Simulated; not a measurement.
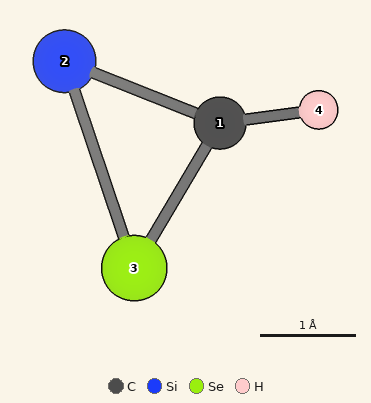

Figure 1. The structure (ball-and-stick view, seen at a tilt; atoms are numbered from 1 in the order of the input). Bond lengths as drawn: C–H 1.09 Å, C–Se 1.77 Å, C–Si 1.86 Å and Se–Si 2.36 Å.

**Run report: CHSeSi (charge +1), single-point calculation**

System: CHSeSi, charge +1, SMILES C1=[Si+][Se]1.
Method: RKS B3LYP-D4/def2-TZVPP.

The geometry is a minimum found at another level. The geometry comes from this level: PBE0-D4/def2-TZVP.

The input:
```yaml
crystal:
  periodic: [false, false, false]
  atoms:
    - {symbol: C, position_ang: [0.405087, -0.104570, -0.085152]}
    - {symbol: Si, position_ang: [-0.401799, 1.423438, 0.598534]}
    - {symbol: Se, position_ang: [-1.282713, -0.651497, -0.113134]}
    - {symbol: H, position_ang: [1.279424, -0.667371, -0.400248]}
basis:
  gaussian: {orbitals: def2-TZVPP}
total_charge: 1
hamiltonian: {xc: {name: B3LYP}, dispersion: d4}
```

Hardware: 2 threads of Arm Neoverse V1, 23 GiB of memory available, shared host.

Launched with:
```bash
dft run in.yaml --threads 2 --pin off --events-out ev --progress --plain --max-ram 4352MiB
```

What the program printed:
```
Functional definition: B3LYP
  name "B3LYP"
  cite "Stephens, Devlin, Chabalowski & Frisch, J. Phys. Chem. 98, 11623 (1994) doi:10.1021/j100096a001"
  cite "Becke, Phys. Rev. A 38, 3098 (1988) doi:10.1103/PhysRevA.38.3098"
  cite "Lee, Yang & Parr, Phys. Rev. B 37, 785 (1988) doi:10.1103/PhysRevB.37.785"
  cite "Vosko, Wilk & Nusair, Can. J. Phys. 58, 1200 (1980) doi:10.1139/p80-159"
  parameter a0 = 0.2
  parameter ax = 0.72
  parameter ac = 0.81
  exchange = (1 - a0 - ax)*slater_x + ax*b88_x + a0*exact_x
  correlation = (1 - ac)*vwn_rpa_c + ac*lyp_c
939 factors; their error is unknown
mean field evaluation 1: about -74254.9942 eV, gradient 8.7e1 eV
mean field evaluation 2: about -74211.8447 eV, gradient 1.3e2 eV
mean field evaluation 4: about -74271.8232 eV, gradient 1.8e1 eV
mean field evaluation 8: about -74272.7394 eV, gradient 5.1e-2 eV
mean field evaluation 16: about -74273.0738 eV, gradient 2.0e-5 eV
mean field -74273.07379457 eV, -2729.4851178529 hartree, gradient 2.0e-5 eV, S^2 0.000000; 0 other end points of the search recorded, 0 dependent functions left out
reference -74273.07399798 eV, -2729.4851253281 hartree; 27, 27 occupied and 108, 108 virtual orbitals, 939 factors
Total energy: -74273.24400363 eV, -2729.4913729204 hartree
```

Summary:

| quantity | value |
| --- | --- |
| outcome | converged |
| total energy | −74273.2440 eV |
| mean-field energy | −74273.0740 eV |
| dispersion energy | −0.1700 eV |
| SCF solution under orbital rotations | stable |
| wall time | 2.3 s (CPU time 4.2 s) |
| peak memory | 0.25 GiB |
